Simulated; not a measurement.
# The band structure of C under strain

Diamond (C), cubic, space group Fd3̄m (No. 227), a = 3.567 Å. Calculated with the LDA functional (a plane-wave cutoff of 420 eV and 10 × 10 × 10 k-points). Changes of the cell edges count from the unstrained cell. Each panel has its zero at its own valence-band top.

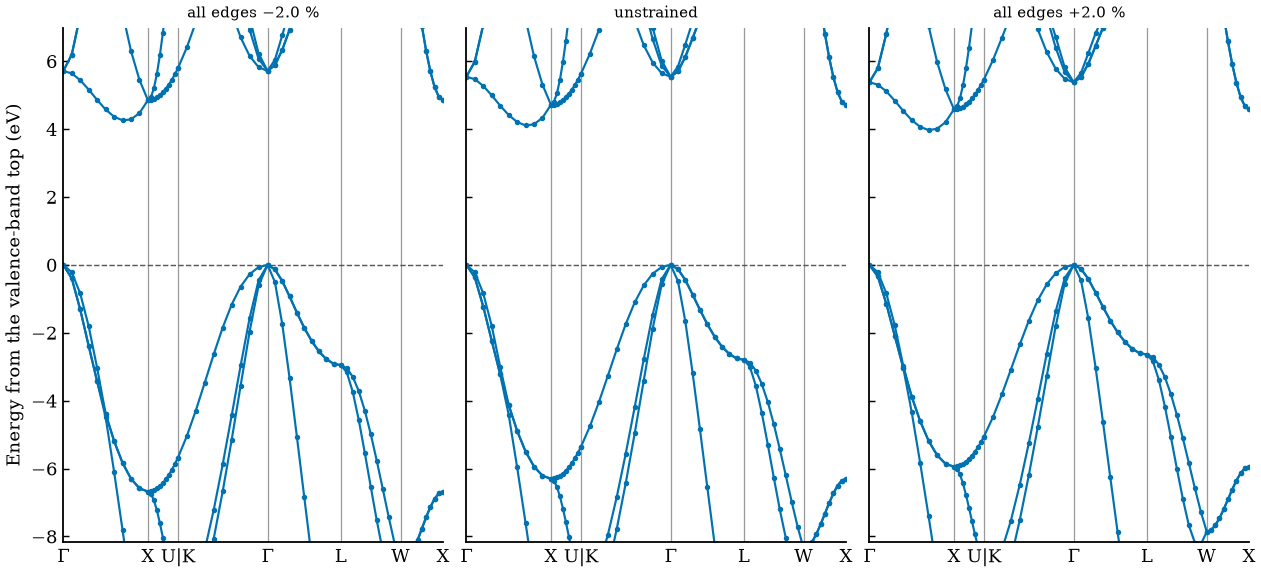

| cell | gap on the path (eV) | smallest vertical gap (eV) | valence top | conduction bottom |
| --- | --- | --- | --- | --- |
| all edges −2.0 % | 4.26 | 5.71 | Γ | between X and Γ (about 30 % of the way from X) |
| unstrained | 4.11 | 5.54 | Γ | between X and Γ (about 30 % of the way from X) |
| all edges +2.0 % | 3.97 | 5.38 | Γ | between X and Γ (about 30 % of the way from X) |

The gap on this path is largest at all edges −2.0 %, 4.26 eV, and smallest at all edges +2.0 %, 3.97 eV. LDA as a rule gives too small a gap, so the measured one is probably larger.

Measured cost of the runs behind these results (SCF and bands, LDA, C, 2 atoms, k-mesh 10×10×10, cutoff 420 eV): 3 runs, 0.48 to 0.53 s each, on 14 threads of Arm Neoverse V2, shared host.
